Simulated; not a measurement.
# BAs and GaAs side by side

BAs and GaAs in one structure type (F4̄3m), both computed with PBEsol. They differ in one element alone, B and Ga, which stand in one column of the periodic table. Each panel has its zero at its own valence-band top.

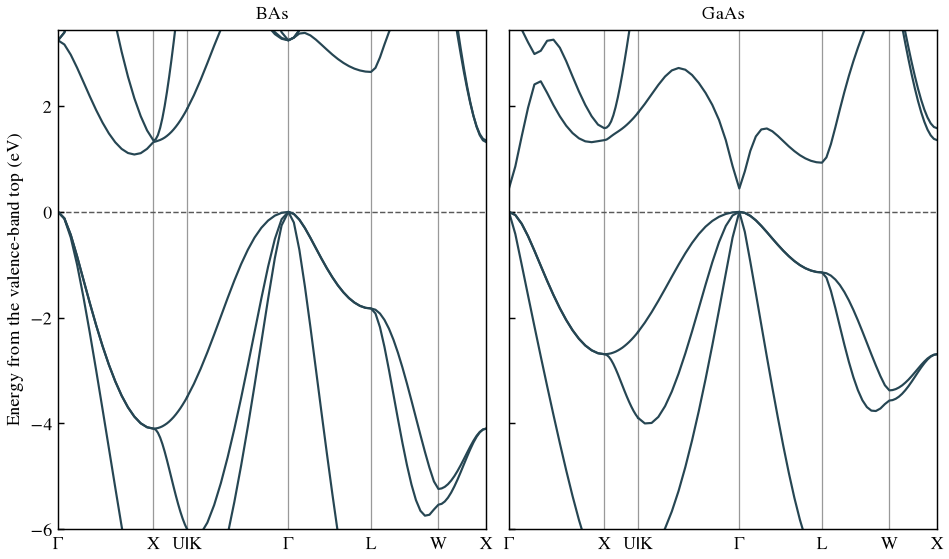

| compound | a (Å) | gap on the path (eV) | kind | valence top | conduction bottom |
| --- | --- | --- | --- | --- | --- |
| BAs | 4.78 | 1.08 | indirect | Γ | between X and Γ (about 20 % of the way from X) |
| GaAs | 5.65 | 0.44 | direct | Γ | Γ |

From BAs to GaAs the gap falls, from 1.08 to 0.44 eV. BAs is indirect and GaAs is direct. Spin–orbit coupling is left out, which matters most for the heaviest of them.

What the underlying runs cost (SCF, bands and DOS, PBEsol, 2 atoms, cutoff 420 eV), on shared hosts:

| formula | k-mesh | dense mesh | hardware | wall time |
| --- | --- | --- | --- | --- |
| BAs | 14×14×14 | 24×24×24 | 2 threads of Intel Xeon 6975P-C (Granite Rapids) | 4.2 s |
| GaAs | 12×12×12 | 20×20×20 | 2 threads of AMD EPYC 7R43 (Zen 3) | 11 s |
